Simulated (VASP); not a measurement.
## Lattice of YCo5 across functionals and dispersion corrections

Which functional gives the lattice of YCo5 as experiment finds it, and is a dearer one worth its cost? The levels: PBEsol, LDA, PBE, r2SCAN and PBEsol + D3(BJ). The start is a cell from a database of measured crystal structures.

Calculated with VASP 6.6.1; PBEsol, spin-polarised from a ferromagnetic start; plane waves and PAW (Y_sv, Co), in the first sound run; inputs show where later runs differ.

**Measured values to reproduce.**

For YCo5, CaCu5-type hexagonal (induction melted, annealed at 1050 C, 290 K), “Magnetic properties of YCo5 compound at high pressure” (2018, arxiv:1806.04650) gives, by neutron diffraction, Rietveld: lattice constant a (a at ambient pressure) 4.945 ± 0.003 Å; lattice constant c (c at ambient pressure) 3.968 ± 0.004 Å.

Report form: the programs' logs are mostly left out.

### 1. Starting point

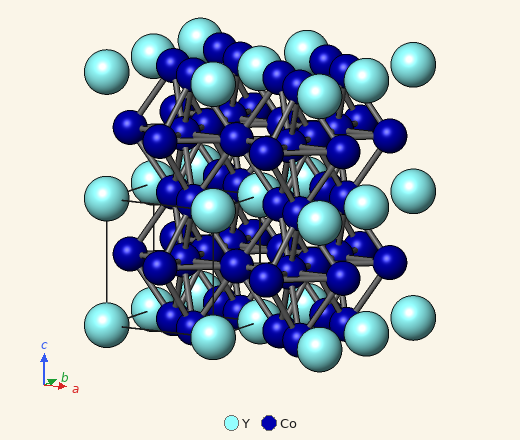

The starting structure, seen slightly off an axis (yttrium light teal, cobalt blue). 2×2×2 cells are drawn. Some periodic images of atoms are drawn too.

Coordinates:

```cif
data_structure
_symmetry_space_group_name_H-M 'P6/mmm'
_symmetry_Int_Tables_number 191
_cell_length_a 4.9140
_cell_length_b 4.9140
_cell_length_c 3.9820
_cell_angle_alpha 90.000
_cell_angle_beta 90.000
_cell_angle_gamma 120.000
_cell_volume 83.27
loop_
_atom_site_label
_atom_site_type_symbol
_atom_site_symmetry_multiplicity
_atom_site_Wyckoff_symbol
_atom_site_fract_x
_atom_site_fract_y
_atom_site_fract_z
_atom_site_occupancy
Y1 Y 1 a 0.00000 0.00000 0.00000 1
Co1 Co 2 c 0.33333 0.66667 0.00000 1
Co2 Co 3 g 0.50000 0.00000 0.50000 1
```

### 2. Relaxation with PBEsol

Properties are meant for the cell that this level of theory prefers, so cell and atoms are relaxed first (ISIF = 3) until forces and stress are small; EDIFFG sets the threshold. PBEsol restores the gradient expansion of exchange and is tuned for the cells of solids.

INCAR reads:

```
SYSTEM = YCo5
PREC = Accurate
ENCUT = 520
EDIFF = 1E-06
NELM = 100
ISMEAR = -1
SIGMA = 0.05
LREAL = .FALSE.
ALGO = Normal
GGA = PS
NBANDS = 43
ISPIN = 2
MAGMOM = 0 2 2 2 2 2
LASPH = .TRUE.
LMAXMIX = 4
LORBIT = 11
LWAVE = .FALSE.
LCHARG = .FALSE.
KPAR = 2
IBRION = 2
NSW = 60
ISIF = 3
EDIFFG = -0.01
```

POSCAR reads:

```
YCo5
1.0
    4.9140000000      0.0000000000      0.0000000000
   -2.4570000000      4.2556488342      0.0000000000
    0.0000000000      0.0000000000      3.9820000000
Y Co
1 5
Direct
    0.0000000000      0.0000000000      0.0000000000
    0.3333333333      0.6666666667      0.0000000000
    0.6666666667      0.3333333333      0.0000000000
    0.5000000000      0.0000000000      0.5000000000
    0.5000000000      0.5000000000      0.5000000000
    0.0000000000      0.5000000000      0.5000000000
```

KPOINTS reads:

```
Automatic mesh
0
Gamma
5 5 6
0 0 0
```

The projector-augmented-wave data sets are Y_sv and Co (PBE family, release 64).

Command:

```console
$ mpirun -np 2 vasp_std
```

Wall time 6.4 min (2 MPI ranks of Intel Xeon 6975P-C (Granite Rapids), shared host); peak memory 0.66 GiB.

The magnetic state follows from one typed start and may not be the lowest. The k-mesh is coarse for a metal. The PAW data sets were made with PBE, which is usual practice but a small mismatch for other functionals. The run keeps the 24 symmetry operations of its start, so it cannot find a distortion of lower symmetry.

Relaxation path:

```tsv
step	energy less that of the first step (eV)	largest force (eV/Å)	pressure (GPa)	volume (Å³)
1	0.0000	0.0000	-8.48	83.27
2	-0.0105	0.0000	10.07	74.73
3	-0.1316	0.0000	0.05	78.73
4	-0.1316	0.0000	-0.07	78.64
5	-0.1013	0.0000	4.84	76.67
6	-0.1315	0.0000	0.43	78.55
7	-0.1324	0.0000	-0.36	78.92
8	-0.1324	0.0000	-0.33	78.88
9	-0.1324	0.0000	-0.23	78.84
10	-0.1327	0.0000	0.04	78.75
```

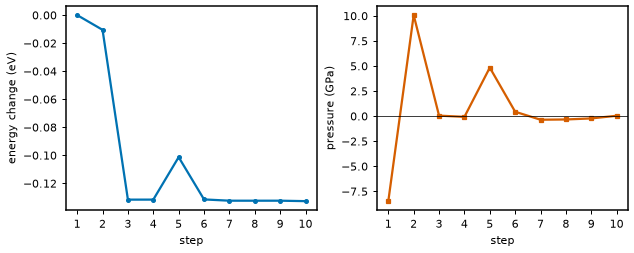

Energy and pressure along the relaxation.

```tsv
conventional cell, symmetrised	before	after	change
a (Å)	4.914	4.843	-1.5 %
b (Å)	4.914	4.843	-1.5 %
c (Å)	3.982	3.878	-2.6 %
volume (Å³/atom)	13.88	13.13	-5.4 %
```

The relaxed structure:

```xyz
6
Lattice="4.8427 0.0000 0.0000 -2.4214 4.1939 0.0000 0.0000 0.0000 3.8775" Properties=species:S:1:pos:R:3 pbc="T T T"
Y     0.0000    0.0000    0.0000
Co    0.0000    2.7960    0.0000
Co    2.4214    1.3980    0.0000
Co    2.4214    0.0000    1.9388
Co    1.2107    2.0970    1.9388
Co   -1.2107    2.0970    1.9388
```

This step gave:

| Property | Result |
| --- | --- |
| electrons | 56 |
| bands | 43 |
| irreducible k-points | 20 |
| symmetry operations | 24 |
| free energy (TOTEN) | -46.11 eV |
| energy at zero smearing | -46.07 eV |
| Fermi energy | 8.256 eV |
| pressure | 0.03518 GPa |
| moment of the cell, from the last line of the log | 6.947 μB |
| metallic | yes |
| SCF cycles over all ionic steps | 112 |

Spin moment in the PAW sphere by atom:

```tsv
atom	spin moment in the PAW sphere (μB)
Y1	-0.29
Co2	1.46
Co3	1.46
Co4	1.48
Co5	1.48
Co6	1.48
```

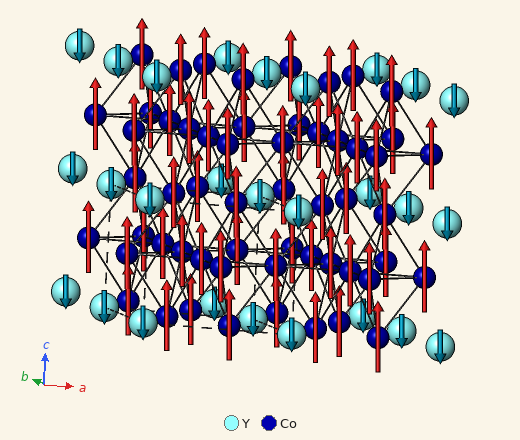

Spin moment in the PAW sphere as arrows, the longest 1.48 μB. Up and down stand for the sign. Arrows give size and sign along the axis of quantisation, drawn up and down the page. Each arrow also spans its atom, so small moments look longer than they are. The two directions have two colours. 2×2×2 cells are drawn. Some periodic images of atoms are drawn too.

It ends with forces that vanish by symmetry and a pressure of 0.04 GPa. The volume lies -5.4 % from that of the database's start, which holds the thermal and zero-point expansion of its experiment. The conventional cell has a = 4.843 and c = 3.878 Å. The largest moment is 1.48 μB.

### 3. Relaxation with LDA

This step: LDA, spin-polarised from a ferromagnetic start; plane waves and PAW (Y_sv, Co) (VASP 6.6.1).

LDA, the lowest rung, knows the local density alone.

INCAR, as its differences from that of step 2:

```diff
@@ -9,3 +9,3 @@
 ALGO = Normal
-GGA = PS
+GGA = CA
 NBANDS = 43
```

POSCAR is that of step 2.

KPOINTS is that of step 2.

Command:

```console
$ mpirun -np 2 vasp_std
```

The job ended after 4.8 min (2 MPI ranks; peak memory 0.54 GiB).

The PAW data sets were made with PBE, though LDA sets exist; this is a small mismatch. After so large a change of volume the plane waves of the start cell no longer fit, so the final stress carries a basis-set error.

Step by step:

```tsv
step	energy less that of the first step (eV)	largest force (eV/Å)	pressure (GPa)	volume (Å³)
1	0.0000	0.0000	-14.22	83.27
2	-0.1402	0.0000	15.45	69.29
3	-0.3706	0.0000	0.30	75.10
4	-0.3708	0.0000	-0.04	75.26
5	-0.3713	0.0000	0.00	75.28
6	-0.3714	0.0000	-0.02	75.29
7	-0.3714	0.0000	-0.10	75.31
8	-0.3714	0.0000	0.07	75.30
```

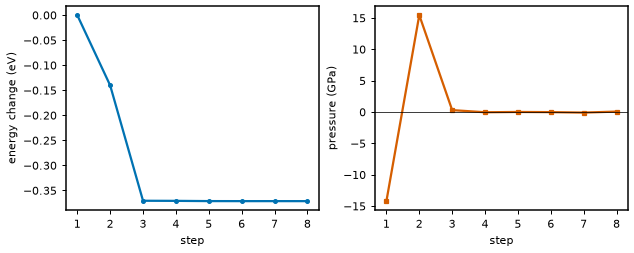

Energy and pressure along the relaxation.

```tsv
conventional cell, symmetrised	before	after	change
a (Å)	4.914	4.771	-2.9 %
b (Å)	4.914	4.771	-2.9 %
c (Å)	3.982	3.820	-4.1 %
volume (Å³/atom)	13.88	12.55	-9.6 %
```

The relaxed structure:

```xyz
6
Lattice="4.7708 0.0000 0.0000 -2.3854 4.1316 0.0000 0.0000 0.0000 3.8201" Properties=species:S:1:pos:R:3 pbc="T T T"
Y     0.0000    0.0000    0.0000
Co    0.0000    2.7544    0.0000
Co    2.3854    1.3772    0.0000
Co    2.3854    0.0000    1.9100
Co    1.1927    2.0658    1.9100
Co   -1.1927    2.0658    1.9100
```

This step gave:

```
free energy (TOTEN)                               : -48.44 eV
energy at zero smearing                           : -48.39 eV
Fermi energy                                      : 8.469 eV
pressure                                          : 0.06539 GPa
moment of the cell, from the last line of the log : 5.537 μB
SCF cycles over all ionic steps                   : 105
```

Spin moment in the PAW sphere by atom:

```tsv
atom	spin moment in the PAW sphere (μB)
Y1	-0.19
Co2	1.19
Co3	1.19
Co4	1.12
Co5	1.12
Co6	1.12
```

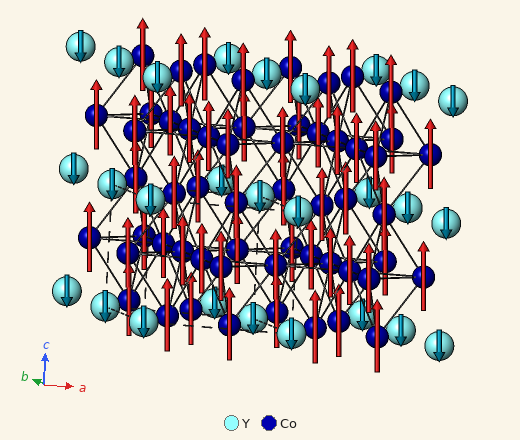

Spin moment in the PAW sphere as arrows, the longest 1.19 μB. Up and down stand for the sign. Arrows give size and sign along the axis of quantisation, drawn up and down the page. Each arrow also spans its atom, so small moments look longer than they are. The two directions have two colours. 2×2×2 cells are drawn. Some periodic images of atoms are drawn too.

It ends at 12.55 Å³/atom, -9.6 % from the start, with 0.07 GPa left. The conventional cell has a = 4.771 and c = 3.820 Å. The largest moment is 1.19 μB.

### 4. Relaxation with PBE

This step: PBE, spin-polarised from a ferromagnetic start; plane waves and PAW (Y_sv, Co) (VASP 6.6.1).

PBE, the usual starting point, adds the gradient of the density.

INCAR, as its differences from that of step 3:

```diff
@@ -9,3 +9,3 @@
 ALGO = Normal
-GGA = CA
+GGA = PE
 NBANDS = 43
```

POSCAR is that of step 3.

KPOINTS is that of step 3.

Command:

```console
$ mpirun -np 2 vasp_std
```

Wall time 4.4 min (2 MPI ranks); peak memory 0.66 GiB.

Step by step:

```tsv
step	energy less that of the first step (eV)	largest force (eV/Å)	pressure (GPa)	volume (Å³)
1	0.0000	0.0000	-1.35	83.27
2	-0.0062	0.0000	1.18	81.87
3	-0.0073	0.0000	0.52	82.26
4	-0.0094	0.0000	0.13	82.48
5	-0.0095	0.0000	0.14	82.54
6	-0.0093	0.0000	-0.06	82.64
7	-0.0095	0.0000	0.01	82.57
```

```tsv
conventional cell, symmetrised	before	after	change
a (Å)	4.914	4.927	+0.3 %
b (Å)	4.914	4.927	+0.3 %
c (Å)	3.982	3.928	-1.4 %
volume (Å³/atom)	13.88	13.76	-0.8 %
```

Final coordinates:

```xyz
6
Lattice="4.9266 0.0000 0.0000 -2.4633 4.2666 0.0000 0.0000 0.0000 3.9281" Properties=species:S:1:pos:R:3 pbc="T T T"
Y     0.0000    0.0000    0.0000
Co    0.0000    2.8444    0.0000
Co    2.4633    1.4222    0.0000
Co    2.4633    0.0000    1.9640
Co    1.2317    2.1333    1.9640
Co   -1.2317    2.1333    1.9640
```

Spin moment in the PAW sphere by atom:

```tsv
atom	spin moment in the PAW sphere (μB)
Y1	-0.33
Co2	1.50
Co3	1.50
Co4	1.53
Co5	1.53
Co6	1.53
```

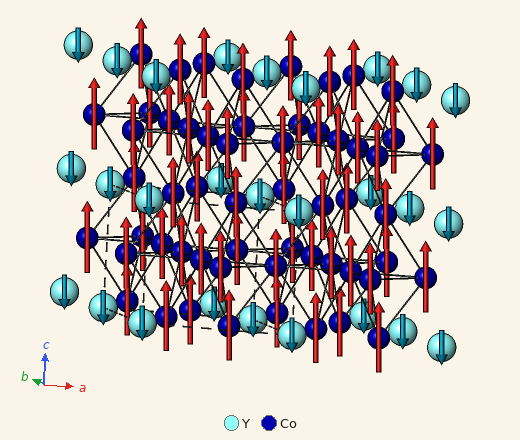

Spin moment in the PAW sphere as arrows, the longest 1.53 μB. Up and down stand for the sign. Arrows give size and sign along the axis of quantisation, drawn up and down the page. Each arrow also spans its atom, so small moments look longer than they are. The two directions have two colours. 2×2×2 cells are drawn. Some periodic images of atoms are drawn too.

It ends at 13.76 Å³/atom, -0.8 % from the start, with 0.01 GPa left. The conventional cell has a = 4.927 and c = 3.928 Å. The largest moment is 1.53 μB.

### 5. Relaxation with r2SCAN

This step: r2SCAN, spin-polarised from a ferromagnetic start; plane waves and PAW (Y_sv, Co) (VASP 6.6.1).

r2SCAN adds the kinetic-energy density, costs more than a GGA and is run with LASPH.

INCAR, as its differences from that of step 4:

```diff
@@ -9,3 +9,4 @@
 ALGO = Normal
-GGA = PE
+METAGGA = R2SCAN
+LASPH = .TRUE.
 NBANDS = 43
@@ -13,3 +14,2 @@
 MAGMOM = 0 2 2 2 2 2
-LASPH = .TRUE.
 LMAXMIX = 4
```

POSCAR is that of step 4.

KPOINTS is that of step 4.

Command:

```console
$ mpirun -np 2 vasp_std
```

The job ended after 11 min (2 MPI ranks; peak memory 0.69 GiB).

SCAN-type functionals tend to overstate the moments of itinerant magnets.

Step by step:

```tsv
step	energy less that of the first step (eV)	largest force (eV/Å)	pressure (GPa)	volume (Å³)
1	0.0000	0.0000	-2.08	83.27
2	-0.0080	0.0000	2.08	81.12
3	-0.0123	0.0000	0.49	81.91
4	-0.0157	0.0000	0.20	82.08
5	-0.0168	0.0000	0.03	82.21
```

```tsv
conventional cell, symmetrised	before	after	change
a (Å)	4.914	4.927	+0.3 %
b (Å)	4.914	4.927	+0.3 %
c (Å)	3.982	3.911	-1.8 %
volume (Å³/atom)	13.88	13.70	-1.3 %
```

Final coordinates:

```cif
data_structure
_symmetry_space_group_name_H-M 'P 1'
_symmetry_Int_Tables_number 1
_cell_length_a 4.9268
_cell_length_b 4.9268
_cell_length_c 3.9110
_cell_angle_alpha 90.000
_cell_angle_beta 90.000
_cell_angle_gamma 120.000
_cell_volume 82.21
loop_
_atom_site_label
_atom_site_type_symbol
_atom_site_fract_x
_atom_site_fract_y
_atom_site_fract_z
_atom_site_occupancy
Y1 Y 0.00000 0.00000 0.00000 1
Co2 Co 0.33333 0.66667 0.00000 1
Co3 Co 0.66667 0.33333 0.00000 1
Co4 Co 0.50000 0.00000 0.50000 1
Co5 Co 0.50000 0.50000 0.50000 1
Co6 Co 0.00000 0.50000 0.50000 1
```

It ends at 13.70 Å³/atom, -1.3 % from the start, with 0.03 GPa left. The conventional cell has a = 4.927 and c = 3.911 Å. The largest moment is 1.76 μB.

### 6. Relaxation with PBEsol + D3(BJ)

This step: PBEsol with D3(BJ), spin-polarised from a ferromagnetic start; plane waves and PAW (Y_sv, Co) (VASP 6.6.1).

A dispersion term adds the long-range attraction that semilocal functionals lack. D3 with Becke-Johnson damping keeps a finite attraction at short range.

INCAR, as its differences from that of step 5:

```diff
@@ -9,4 +9,4 @@
 ALGO = Normal
-METAGGA = R2SCAN
-LASPH = .TRUE.
+GGA = PS
+IVDW = 12
 NBANDS = 43
@@ -14,2 +14,3 @@
 MAGMOM = 0 2 2 2 2 2
+LASPH = .TRUE.
 LMAXMIX = 4
```

POSCAR is that of step 5.

KPOINTS is that of step 5.

Command:

```console
$ mpirun -np 2 vasp_std
```

Wall time 7.3 min (2 MPI ranks); peak memory 0.68 GiB.

Dispersion corrections of this kind ignore metallic screening and tend to overbind metals.

Spin moment in the PAW sphere by atom:

```tsv
atom	spin moment in the PAW sphere (μB)
Y1	-0.29
Co2	1.44
Co3	1.44
Co4	1.46
Co5	1.46
Co6	1.46
```

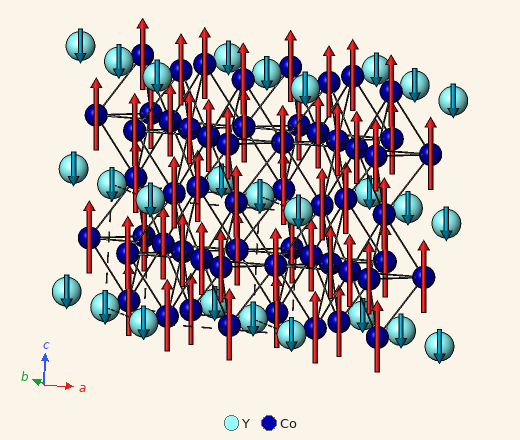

Spin moment in the PAW sphere as arrows, the longest 1.46 μB. Up and down stand for the sign. Arrows give size and sign along the axis of quantisation, drawn up and down the page. Each arrow also spans its atom, so small moments look longer than they are. The two directions have two colours. 2×2×2 cells are drawn. Some periodic images of atoms are drawn too.

It ends at 12.79 Å³/atom, -7.8 % from the start, with 0.07 GPa left. The conventional cell has a = 4.796 and c = 3.853 Å. The largest moment is 1.46 μB. Against plain PBEsol, the dispersion term moves a by -1.0 % and c by -0.6 %.

### 7. The cells as a table

This step: relaxed cells at several levels; plane waves and PAW (VASP 6.6.1).

Derived from the runs above.

Lengths are those of the conventional cell; cost is the wall time of each run, as given at its step, times its ranks, without the set-up around it. Results by level, by row:

```tsv
level	volume (Å³/atom)	change from the start (%)	a (Å)	c (Å)	largest site moment (μB)	cost (core minutes)
PBEsol	13.13	-5.4	4.843	3.878	1.484	12.7
LDA	12.55	-9.6	4.771	3.82	1.19	9.5
PBE	13.76	-0.8	4.927	3.928	1.533	8.74
r2SCAN	13.7	-1.3	4.927	3.911	1.76	22.7
PBEsol + D3(BJ)	12.79	-7.8	4.796	3.853	1.457	14.6
```

### 8. Outcome

```yaml
volume_pbesol: 13.13 Å³/atom
volume_lda: 12.55 Å³/atom
volume_pbe: 13.76 Å³/atom
volume_r2scan: 13.70 Å³/atom
volume_pbesol_d3_bj: 12.79 Å³/atom
```

What this shows: For YCo5 the levels give volumes between 12.55 Å³/atom (LDA) and 13.76 Å³/atom (PBE), a spread of 9.7 %, while the cost of the finished runs spans a factor of 2.6. No level comes within 1 % of experiment on every length. Thermal and zero-point expansion, often some tenths of a per cent in length, bear on this order: with the measured lengths lowered by an assumed 0.4 % the nearest is still PBE. The costs hold the number of ionic steps as well as the price of the functional. SCAN-type functionals tend to overstate the moments of itinerant magnets. Adding D3(BJ) to PBEsol changes the volume by -2.6 % (a by -1.0 % and c by -0.6 %). Pairwise corrections of the D and TS kind ignore the screening in a metal, so they may overbind here. Within 0.02 Å all end in space group P6/mmm; the runs can't lower the symmetry of the start. The k-sampling is coarse for a metal, so the Fermi level, moments, pressures and the shape of the cell carry errors. Only the typed magnetic starts were tried, so the magnetic ground state may differ and with it the other results. The largest site moment differs between levels, from 1.19 μB (LDA) to 1.76 μB (r2SCAN); larger moments and larger volumes go together in magnets, so the two can't be judged apart. Each is a single relaxation on the plane waves of the start cell, so larger changes of volume carry a basis-set error that was not tested here.

Computed beside measured:

```
              quantity  measured          PBEsol             LDA             PBE          r2SCAN  PBEsol + D3(BJ)
lattice constant a (Å)     4.945  4.843 (-2.1 %)  4.771 (-3.5 %)  4.927 (-0.4 %)  4.927 (-0.4 %)   4.796 (-3.0 %)
lattice constant c (Å)     3.968  3.878 (-2.3 %)  3.820 (-3.7 %)  3.928 (-1.0 %)  3.911 (-1.4 %)   3.853 (-2.9 %)
```

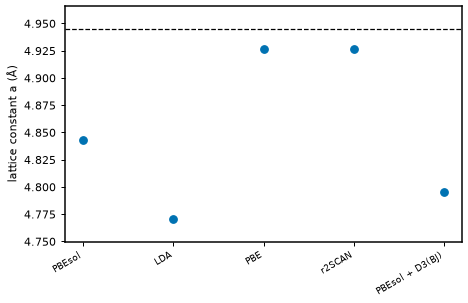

The lattice constant a by level; the dashed line is the measured value.

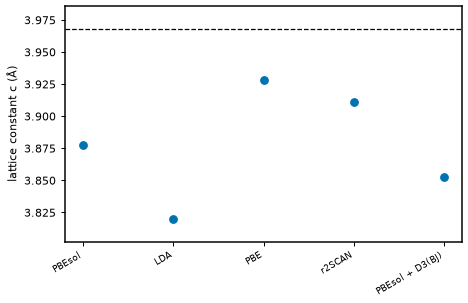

The lattice constant c by level; the dashed line is the measured value.

Measured values from arxiv:1806.04650 (2018).

How well it matches: For the lattice constant a, of the levels listed nearest comes r2SCAN (-0.4 %) and farthest LDA (-3.5 %). For the lattice constant c, of the levels listed nearest comes PBE (-1.0 %) and farthest LDA (-3.7 %). The magnetic state of these runs (an ordered one) need not be that of the sample, so the match is not graded. For lattice constants the calculation has a static lattice, without zero-point motion or thermal expansion (measured at up to 290 K).

[Lines on the potential files, build, host, timing and source positions are cut from VASP's logs without a mark.]

[Logs are printed without paths, hosts, clocks, repeated set-up lines and the standing remarks that a program may print on its own settings, such as how far it seeks lower states.]

[Hosts, paths, dates, database ids (printed as entryN), source tags and the programs' standing remarks are cut or masked in the printed files.]

[A measured line is paired with the nearest computed mode of its activity, which favours agreement.]

[In band tables of VASP the shares of atoms and orbitals are scaled to a sum of 1 inside the atoms' spheres.]
